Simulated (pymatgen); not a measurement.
# Indexing a cubic powder pattern

The plot shows the powder lines of a cubic crystal, for Cu Kα₁ radiation (1.5406 Å). The first six lines stand at 2θ = 17.97°, 29.55°, 34.80°, 36.40°, 42.28° and 46.28°. What is the lattice, and how long is the edge of its cell?

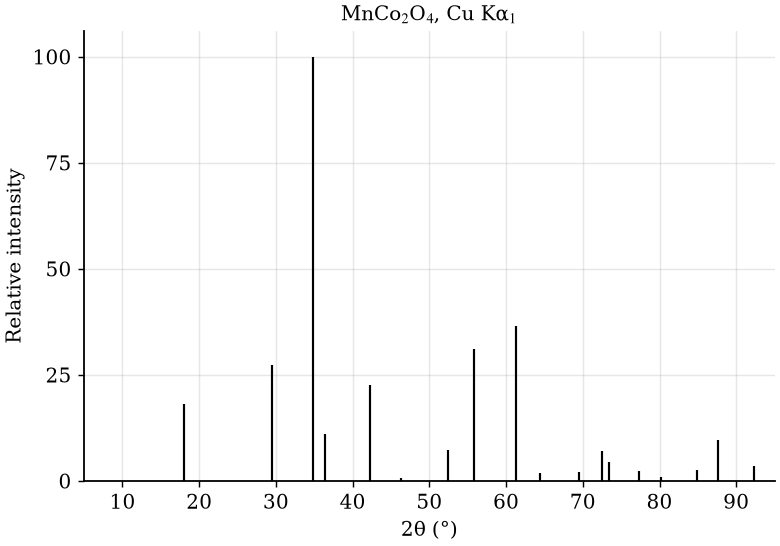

**Answer.**

For a cubic cell sin² θ = λ²(h² + k² + l²)/(4a²), so the values of sin² θ stand to each other as sums of three squares. Divided by the first they become whole only when multiplied by 3:

| 2θ (°) | sin² θ | ratio to the first | × 3 | hkl | a (Å) |
| --- | --- | --- | --- | --- | --- |
| 17.97 | 0.02439 | 1.000 | 3 | 111 | 8.543 |
| 29.55 | 0.06504 | 2.666 | 8 | 220 | 8.543 |
| 34.80 | 0.08943 | 3.666 | 11 | 311 | 8.543 |
| 36.40 | 0.09755 | 4.000 | 12 | 222 | 8.543 |
| 42.28 | 0.13007 | 5.333 | 16 | 400 | 8.543 |
| 46.28 | 0.15443 | 6.332 | 19 | 331 | 8.544 |

The sums 3, 8, 11, 12, 16, 19 belong to indices that are all even or all odd ((111), (220), (311), (222), (400), (331)), which marks a face-centred lattice. Each line then gives a = λ√(h² + k² + l²)/(2 sin θ); the mean is 8.543 Å. The pattern is a simulation for MnCo₂O₄, whose cell in it measures 8.543 Å. Lines under 0.5 % of the strongest are left out.

Measured cost: 1.5 s on 1 thread of Arm Neoverse V1, shared host (pymatgen, X-ray powder pattern, MnCo2O4).
